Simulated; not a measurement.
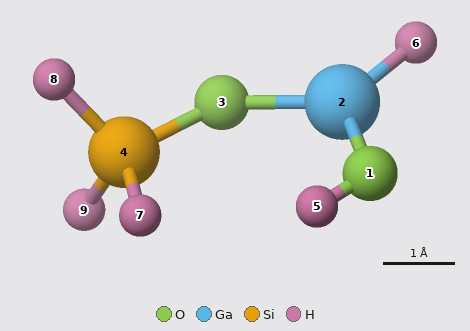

The starting structure (ball-and-stick view, seen at a tilt; atoms are numbered from 1 in the order of the input). Sticks mark near contacts. Bond lengths as drawn: Ga–H 1.54 Å, Ga–O 1.78 Å, H–O 0.96 Å, H–Si 1.49 to 1.50 Å and O–Si 1.63 Å.

# GaSiH5O2: molecular dynamics (part 1 of 3)

System: GaSiH5O2, SMILES [OH][GaH][O][SiH3].
Method: RKS r2SCAN/def2-SVP.

The geometry comes from this level: PBE0-D4/def2-TZVP. Figures and captions count atoms from 1; the log counts them from 0 in places.

Log
```
Functional definition: r2SCAN
  name "r2SCAN"
  cite "Furness, Kaplan, Ning, Perdew & Sun, J. Phys. Chem. Lett. 11, 8208 (2020) doi:10.1021/acs.jpclett.0c02405"
  cite "Furness, Kaplan, Ning, Perdew & Sun, J. Phys. Chem. Lett. 11, 9248 (2020) doi:10.1021/acs.jpclett.0c03077"
  parent r2scan
  parameter k0 = 0.174
  parameter k1 = 0.065
  parameter a1 = 4.9479
  exchange = r2scan_x(k0 = k0, k1 = k1, a1 = a1)
  correlation = r2scan_c
1127 factors; their error is unknown
mean field evaluation 1: about -64407.4749 eV, gradient 7.8e1 eV
mean field evaluation 2: about -64352.7997 eV, gradient 1.7e2 eV
mean field evaluation 4: about -64417.3166 eV, gradient 2.0e1 eV
mean field evaluation 8: about -64418.0547 eV, gradient 2.4e-1 eV
mean field evaluation 16: about -64417.9925 eV, gradient 2.7e-5 eV
mean field -64417.99249833 eV, -2367.3175602301 hartree, gradient 2.7e-5 eV, S^2 0.000000; 0 other end points of the search recorded, 0 dependent functions left out
the calculation of the forces begins
reference -64417.99251080 eV, -2367.3175606885 hartree; 33, 33 occupied and 70, 70 virtual orbitals, 1127 factors
md step     0: t =     0.00 fs  T =   300.0 K  F+E_penalty+E_count = -64417.99249833 eV  E_kin = 0.271446 eV  conserved = -64417.72105233 eV  (27 SCF iters)
these checks for a lower state are left out or cut short: starts, cluster_reference, orbital_swaps, neighbouring_geometries, increment
1127 factors; their error is unknown
mean field -64417.98158889 eV, -2367.3171593154 hartree, gradient 8.4e-6 eV, S^2 0.000000; 0 other end points of the search recorded, 0 dependent functions left out
the calculation of the forces begins
reference -64417.98160134 eV, -2367.3171597732 hartree; 33, 33 occupied and 70, 70 virtual orbitals, 1127 factors
md step     1: t =     1.00 fs  T =   288.7 K  F+E_penalty+E_count = -64417.98158889 eV  E_kin = 0.261258 eV  conserved = -64417.72033066 eV  (30 SCF iters)
[... from here on the SCF iterations and repeated set-up lines of each step are left out, up to the last step ...]
md step     2: t =     2.00 fs  T =   267.9 K  F+E_penalty+E_count = -64417.96200587 eV  E_kin = 0.242382 eV  conserved = -64417.71962636 eV  (29 SCF iters)
md step     3: t =     3.00 fs  T =   248.9 K  F+E_penalty+E_count = -64417.94454092 eV  E_kin = 0.225204 eV  conserved = -64417.71934641 eV  (31 SCF iters)
md step     4: t =     4.00 fs  T =   237.0 K  F+E_penalty+E_count = -64417.93380054 eV  E_kin = 0.214445 eV  conserved = -64417.71937878 eV  (30 SCF iters)
md step     5: t =     5.00 fs  T =   231.8 K  F+E_penalty+E_count = -64417.92936119 eV  E_kin = 0.209710 eV  conserved = -64417.71969713 eV  (31 SCF iters)
md step     6: t =     6.00 fs  T =   227.9 K  F+E_penalty+E_count = -64417.92633431 eV  E_kin = 0.206213 eV  conserved = -64417.72019908 eV  (31 SCF iters)
md step     7: t =     7.00 fs  T =   217.2 K  F+E_penalty+E_count = -64417.91692162 eV  E_kin = 0.196509 eV  conserved = -64417.72053058 eV  (30 SCF iters)
md step     8: t =     8.00 fs  T =   194.4 K  F+E_penalty+E_count = -64417.89600970 eV  E_kin = 0.175931 eV  conserved = -64417.72024380 eV  (30 SCF iters)
md step     9: t =     9.00 fs  T =   164.5 K  F+E_penalty+E_count = -64417.86799688 eV  E_kin = 0.148836 eV  conserved = -64417.71937860 eV  (29 SCF iters)
md step    10: t =    10.00 fs  T =   140.6 K  F+E_penalty+E_count = -64417.84569291 eV  E_kin = 0.127190 eV  conserved = -64417.71877837 eV  (31 SCF iters)
md step    11: t =    11.00 fs  T =   132.2 K  F+E_penalty+E_count = -64417.83817286 eV  E_kin = 0.119607 eV  conserved = -64417.71890537 eV  (31 SCF iters)
md step    12: t =    12.00 fs  T =   138.4 K  F+E_penalty+E_count = -64417.84404206 eV  E_kin = 0.125205 eV  conserved = -64417.71925391 eV  (31 SCF iters)
md step    13: t =    13.00 fs  T =   153.6 K  F+E_penalty+E_count = -64417.85798207 eV  E_kin = 0.138954 eV  conserved = -64417.71954368 eV  (30 SCF iters)
md step    14: t =    14.00 fs  T =   172.2 K  F+E_penalty+E_count = -64417.87514710 eV  E_kin = 0.155821 eV  conserved = -64417.71996538 eV  (31 SCF iters)
md step    15: t =    15.00 fs  T =   187.3 K  F+E_penalty+E_count = -64417.88906975 eV  E_kin = 0.169464 eV  conserved = -64417.72039659 eV  (31 SCF iters)
md step    16: t =    16.00 fs  T =   192.6 K  F+E_penalty+E_count = -64417.89362185 eV  E_kin = 0.174312 eV  conserved = -64417.72027289 eV  (30 SCF iters)
md step    17: t =    17.00 fs  T =   190.9 K  F+E_penalty+E_count = -64417.89101228 eV  E_kin = 0.172742 eV  conserved = -64417.71942094 eV  (28 SCF iters)
md step    18: t =    18.00 fs  T =   194.8 K  F+E_penalty+E_count = -64417.89370961 eV  E_kin = 0.176282 eV  conserved = -64417.71877933 eV  (31 SCF iters)
md step    19: t =    19.00 fs  T =   213.3 K  F+E_penalty+E_count = -64417.91077111 eV  E_kin = 0.193034 eV  conserved = -64417.71931437 eV  (30 SCF iters)
md step    20: t =    20.00 fs  T =   238.8 K  F+E_penalty+E_count = -64417.93459375 eV  E_kin = 0.216077 eV  conserved = -64417.72035667 eV  (30 SCF iters)
md step    21: t =    21.00 fs  T =   255.8 K  F+E_penalty+E_count = -64417.95002416 eV  E_kin = 0.231432 eV  conserved = -64417.72072883 eV  (30 SCF iters)
md step    22: t =    22.00 fs  T =   257.6 K  F+E_penalty+E_count = -64417.95106432 eV  E_kin = 0.233085 eV  conserved = -64417.72043224 eV  (31 SCF iters)
md step    23: t =    23.00 fs  T =   248.0 K  F+E_penalty+E_count = -64417.94171444 eV  E_kin = 0.224376 eV  conserved = -64417.72011056 eV  (31 SCF iters)
md step    24: t =    24.00 fs  T =   232.2 K  F+E_penalty+E_count = -64417.92695955 eV  E_kin = 0.210082 eV  conserved = -64417.71995983 eV  (30 SCF iters)
md step    25: t =    25.00 fs  T =   213.8 K  F+E_penalty+E_count = -64417.90974427 eV  E_kin = 0.193493 eV  conserved = -64417.71963276 eV  (31 SCF iters)
md step    26: t =    26.00 fs  T =   199.0 K  F+E_penalty+E_count = -64417.89550665 eV  E_kin = 0.180053 eV  conserved = -64417.71912241 eV  (30 SCF iters)
md step    27: t =    27.00 fs  T =   194.9 K  F+E_penalty+E_count = -64417.89153930 eV  E_kin = 0.176314 eV  conserved = -64417.71918131 eV  (31 SCF iters)
md step    28: t =    28.00 fs  T =   199.9 K  F+E_penalty+E_count = -64417.89655277 eV  E_kin = 0.180828 eV  conserved = -64417.71998113 eV  (31 SCF iters)
md step    29: t =    29.00 fs  T =   201.9 K  F+E_penalty+E_count = -64417.89869877 eV  E_kin = 0.182678 eV  conserved = -64417.72059707 eV  (31 SCF iters)
md step    30: t =    30.00 fs  T =   191.3 K  F+E_penalty+E_count = -64417.88865660 eV  E_kin = 0.173105 eV  conserved = -64417.72045291 eV  (30 SCF iters)
md step    31: t =    31.00 fs  T =   170.0 K  F+E_penalty+E_count = -64417.86845801 eV  E_kin = 0.153856 eV  conserved = -64417.71981435 eV  (31 SCF iters)
md step    32: t =    32.00 fs  T =   148.1 K  F+E_penalty+E_count = -64417.84773547 eV  E_kin = 0.134015 eV  conserved = -64417.71922111 eV  (30 SCF iters)
md step    33: t =    33.00 fs  T =   135.2 K  F+E_penalty+E_count = -64417.83550560 eV  E_kin = 0.122293 eV  conserved = -64417.71898316 eV  (31 SCF iters)
md step    34: t =    34.00 fs  T =   135.5 K  F+E_penalty+E_count = -64417.83561094 eV  E_kin = 0.122603 eV  conserved = -64417.71905015 eV  (31 SCF iters)
md step    35: t =    35.00 fs  T =   148.1 K  F+E_penalty+E_count = -64417.84707538 eV  E_kin = 0.133980 eV  conserved = -64417.71943795 eV  (31 SCF iters)
md step    36: t =    36.00 fs  T =   166.0 K  F+E_penalty+E_count = -64417.86368163 eV  E_kin = 0.150244 eV  conserved = -64417.72012753 eV  (28 SCF iters)
md step    37: t =    37.00 fs  T =   178.6 K  F+E_penalty+E_count = -64417.87497470 eV  E_kin = 0.161588 eV  conserved = -64417.72047429 eV  (31 SCF iters)
md step    38: t =    38.00 fs  T =   180.2 K  F+E_penalty+E_count = -64417.87559806 eV  E_kin = 0.163047 eV  conserved = -64417.72006650 eV  (30 SCF iters)
md step    39: t =    39.00 fs  T =   176.7 K  F+E_penalty+E_count = -64417.87131931 eV  E_kin = 0.159857 eV  conserved = -64417.71941759 eV  (31 SCF iters)
md step    40: t =    40.00 fs  T =   178.0 K  F+E_penalty+E_count = -64417.87183671 eV  E_kin = 0.161062 eV  conserved = -64417.71918235 eV  (31 SCF iters)
md step    41: t =    41.00 fs  T =   188.4 K  F+E_penalty+E_count = -64417.88094126 eV  E_kin = 0.170431 eV  conserved = -64417.71940001 eV  (31 SCF iters)
md step    42: t =    42.00 fs  T =   204.9 K  F+E_penalty+E_count = -64417.89560646 eV  E_kin = 0.185391 eV  conserved = -64417.71963800 eV  (31 SCF iters)
md step    43: t =    43.00 fs  T =   223.6 K  F+E_penalty+E_count = -64417.91208989 eV  E_kin = 0.202326 eV  conserved = -64417.71978118 eV  (31 SCF iters)
md step    44: t =    44.00 fs  T =   240.9 K  F+E_penalty+E_count = -64417.92752968 eV  E_kin = 0.217963 eV  conserved = -64417.72024253 eV  (31 SCF iters)
md step    45: t =    45.00 fs  T =   249.2 K  F+E_penalty+E_count = -64417.93486687 eV  E_kin = 0.225470 eV  conserved = -64417.72077947 eV  (30 SCF iters)
md step    46: t =    46.00 fs  T =   241.4 K  F+E_penalty+E_count = -64417.92676173 eV  E_kin = 0.218392 eV  conserved = -64417.72046980 eV  (31 SCF iters)
md step    47: t =    47.00 fs  T =   222.5 K  F+E_penalty+E_count = -64417.90800725 eV  E_kin = 0.201356 eV  conserved = -64417.71944050 eV  (29 SCF iters)
md step    48: t =    48.00 fs  T =   208.0 K  F+E_penalty+E_count = -64417.89362047 eV  E_kin = 0.188188 eV  conserved = -64417.71887499 eV  (30 SCF iters)
md step    49: t =    49.00 fs  T =   206.3 K  F+E_penalty+E_count = -64417.89197848 eV  E_kin = 0.186693 eV  conserved = -64417.71937040 eV  (30 SCF iters)
these checks for a lower state are left out or cut short: starts, cluster_reference, orbital_swaps, neighbouring_geometries, increment
1127 factors; their error is unknown
mean field -64417.89606739 eV, -2367.3140164585 hartree, gradient 1.0e-5 eV, S^2 0.000000; 0 other end points of the search recorded, 0 dependent functions left out
the calculation of the forces begins
reference -64417.89607991 eV, -2367.3140169185 hartree; 33, 33 occupied and 70, 70 virtual orbitals, 1127 factors
1127 factors; their error is unknown
mean field evaluation 416: about -64417.8961 eV, gradient 1.8e-2 eV
mean field -64417.89606739 eV, -2367.3140164585 hartree, gradient 1.0e-5 eV, S^2 0.000000; 1 other end points of the search recorded, 0 dependent functions left out
the calculation of the forces begins
reference -64417.89607991 eV, -2367.3140169185 hartree; 33, 33 occupied and 70, 70 virtual orbitals, 1127 factors
md step    50: t =    50.00 fs  T =   210.7 K  F+E_penalty+E_count = -64417.89606739 eV  E_kin = 0.190623 eV  conserved = -64417.72018978 eV  (28 SCF iters)
```

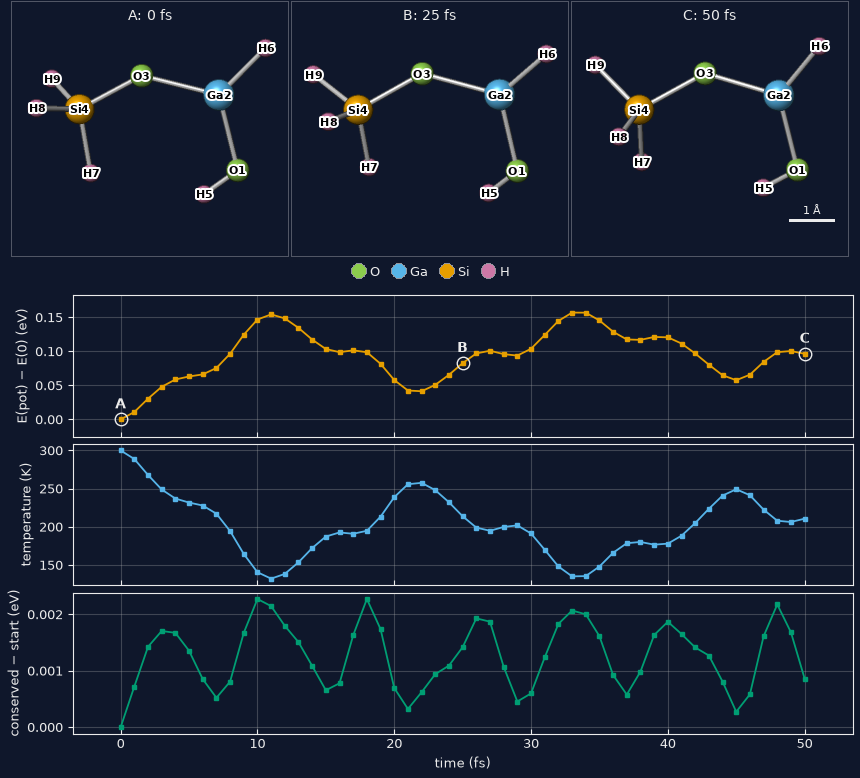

Frames of the molecular dynamics (ball-and-stick, seen at a tilt) above the curves, on which the letters mark them. The trajectory kept here has 51 frames over 50 fs. The temperature starts at 300 K, ranges from 132 to 300 K and averages 193 K over the second half. The potential energy ends 0.096 eV above its first value. The conserved quantity stays within 0.0023 eV. After an unweighted best fit of the last frame on the first, the root-mean-square displacement is 0.38 Å.

```
Total energy: -64417.89607991 eV, -2367.3140169185 hartree
Atom 0 at    -0.488683     1.593046    -1.628770 Å, force    -0.297396    -0.141824    -0.265107 eV/Å
Atom 1 at     0.693193     1.533236    -0.323929 Å, force     0.638814     0.464115     0.517205 eV/Å
Atom 2 at     0.444868     0.206350     0.840824 Å, force    -0.154159    -0.955173    -0.258313 eV/Å
Atom 3 at    -0.117276    -1.369664     0.694432 Å, force    -0.586965     0.875926    -0.194890 eV/Å
Atom 4 at    -1.118464     0.867133    -1.498980 Å, force    -0.084511     0.105091    -0.177298 eV/Å
Atom 5 at     1.847919     2.523280    -0.016013 Å, force    -0.205407    -0.082308    -0.196298 eV/Å
Atom 6 at    -1.570906    -1.394684     0.191141 Å, force     0.538840     0.040413     0.238684 eV/Å
Atom 7 at     0.639117    -2.228339    -0.255552 Å, force     0.227360     0.056344    -0.130434 eV/Å
Atom 8 at    -0.029780    -1.945384     2.033534 Å, force    -0.076576    -0.362585     0.466451 eV/Å
Dipole moment:     0.023883    -0.058494    -0.024833 e Å
```

Trajectory as extended XYZ (Å, eV, eV/Å), 51 frames, from step=0 to step=50
```
9
Properties=species:S:1:pos:R:3:forces:R:3 step=0 time_fs=0.0 energy=-64417.99250 temperature=300.0
O    -0.5072    1.5997   -1.6336    0.2019   0.2628   0.0458
Ga    0.6697    1.5491   -0.3025    0.0775   0.1810  -0.0367
O     0.6618    0.0648    0.6866    0.3964   0.6775  -0.0177
Si   -0.1563   -1.3432    0.7296   -0.3021  -0.6197   0.0827
H    -1.0508    0.8105   -1.7002   -0.2032  -0.2714  -0.0408
H     1.6468    2.6980    0.0014   -0.0446  -0.0423  -0.0207
H    -1.1939   -1.3920   -0.3462   -0.1084  -0.0173  -0.1049
H     0.7721   -2.4862    0.5261    0.0555  -0.1245  -0.0138
H    -0.8422   -1.5008    2.0389   -0.0730  -0.0461   0.1060
9
Properties=species:S:1:pos:R:3:forces:R:3 step=1 time_fs=1.0 energy=-64417.98159 temperature=288.7
O    -0.5041    1.5991   -1.6322    0.2732   0.4543  -0.0041
Ga    0.6696    1.5490   -0.3032    0.2185   0.2702   0.0183
O     0.6566    0.0698    0.6917    0.3925   0.5503  -0.0508
Si   -0.1551   -1.3464    0.7286   -0.3208  -0.3468  -0.3621
H    -1.0542    0.8192   -1.6874   -0.3606  -0.4733  -0.0683
H     1.6540    2.7063   -0.0211   -0.1047  -0.1271  -0.0153
H    -1.2096   -1.3890   -0.3490    0.0314  -0.0074   0.0601
H     0.7513   -2.4957    0.5126    0.1751  -0.1887  -0.0481
H    -0.8053   -1.4897    2.0321   -0.3045  -0.1315   0.4703
9
Properties=species:S:1:pos:R:3:forces:R:3 step=2 time_fs=2.0 energy=-64417.96201 temperature=267.9
O    -0.5008    1.5987   -1.6307    0.1417   0.3695  -0.0857
Ga    0.6696    1.5491   -0.3038    0.3478   0.3472   0.0664
O     0.6516    0.0752    0.6967    0.3766   0.3968  -0.0793
Si   -0.1540   -1.3497    0.7275   -0.3319  -0.1040  -0.7270
H    -1.0611    0.8234   -1.6753   -0.3177  -0.3954  -0.0690
H     1.6602    2.7134   -0.0438   -0.1504  -0.1945  -0.0036
H    -1.2249   -1.3860   -0.3512    0.1581   0.0003   0.2092
H     0.7322   -2.5071    0.4987    0.2599  -0.2159  -0.0748
H    -0.7714   -1.4798    2.0297   -0.4841  -0.2039   0.7638
9
Properties=species:S:1:pos:R:3:forces:R:3 step=3 time_fs=3.0 energy=-64417.94454 temperature=248.9
O    -0.4975    1.5986   -1.6293   -0.1639   0.0622  -0.1825
Ga    0.6696    1.5491   -0.3044    0.4571   0.4041   0.1063
O     0.6469    0.0807    0.7017    0.3501   0.2230  -0.1022
Si   -0.1530   -1.3530    0.7262   -0.3499   0.0816  -0.9065
H    -1.0710    0.8238   -1.6639   -0.1011  -0.0924  -0.0568
H     1.6649    2.7186   -0.0665   -0.1752  -0.2370   0.0146
H    -1.2387   -1.3829   -0.3513    0.2536   0.0058   0.3233
H     0.7156   -2.5205    0.4841    0.2999  -0.1918  -0.0879
H    -0.7421   -1.4719    2.0347   -0.5705  -0.2555   0.8916
9
Properties=species:S:1:pos:R:3:forces:R:3 step=4 time_fs=4.0 energy=-64417.93380 temperature=237.0
O    -0.4942    1.5985   -1.6280   -0.5097  -0.2850  -0.2725
Ga    0.6697    1.5492   -0.3050    0.5403   0.4368   0.1365
O     0.6423    0.0864    0.7067    0.3146   0.0365  -0.1194
Si   -0.1521   -1.3564    0.7245   -0.3798   0.2002  -0.8440
H    -1.0819    0.8233   -1.6529    0.1582   0.2509  -0.0494
H     1.6680    2.7216   -0.0890   -0.1758  -0.2503   0.0385
H    -1.2500   -1.3799   -0.3484    0.3069   0.0092   0.3916
H     0.7019   -2.5358    0.4687    0.2959  -0.1141  -0.0839
H    -0.7182   -1.4664    2.0482   -0.5506  -0.2843   0.8027
9
Properties=species:S:1:pos:R:3:forces:R:3 step=5 time_fs=5.0 energy=-64417.92936 temperature=231.8
O    -0.4912    1.5982   -1.6269   -0.7578  -0.5020  -0.3421
Ga    0.6698    1.5494   -0.3056    0.5942   0.4440   0.1558
O     0.6380    0.0922    0.7115    0.2725  -0.1537  -0.1317
Si   -0.1514   -1.3596    0.7226   -0.4070   0.2609  -0.5602
H    -1.0913    0.8252   -1.6425    0.3253   0.4624  -0.0551
H     1.6694    2.7221   -0.1113   -0.1517  -0.2339   0.0664
H    -1.2585   -1.3767   -0.3417    0.3125   0.0112   0.4090
H     0.6909   -2.5521    0.4524    0.2581   0.0060  -0.0638
H    -0.6997   -1.4637    2.0694   -0.4461  -0.2947   0.5216
9
Properties=species:S:1:pos:R:3:forces:R:3 step=6 time_fs=6.0 energy=-64417.92633 temperature=227.9
O    -0.4888    1.5976   -1.6259   -0.8294  -0.5054  -0.3892
Ga    0.6700    1.5496   -0.3062    0.6184   0.4261   0.1644
O     0.6338    0.0978    0.7163    0.2262  -0.3390  -0.1405
Si   -0.1507   -1.3628    0.7204   -0.4056   0.2848  -0.1352
H    -1.0976    0.8316   -1.6326    0.3240   0.4571  -0.0720
H     1.6693    2.7204   -0.1328   -0.1049  -0.1902   0.0964
H    -1.2639   -1.3735   -0.3311    0.2690   0.0121   0.3753
H     0.6825   -2.5684    0.4355    0.2024   0.1477  -0.0321
H    -0.6853   -1.4638    2.0955   -0.3001  -0.2933   0.1329
```

The run behind this (9 atoms in its input) needed 43 s on 4 threads of Intel Xeon 6975P-C. Launch command: `dft run in.yaml --threads 4 --pin off --events-out ev --progress --plain --max-ram 10444MiB`. The host was shared, so the time is rough. The program was a development build.
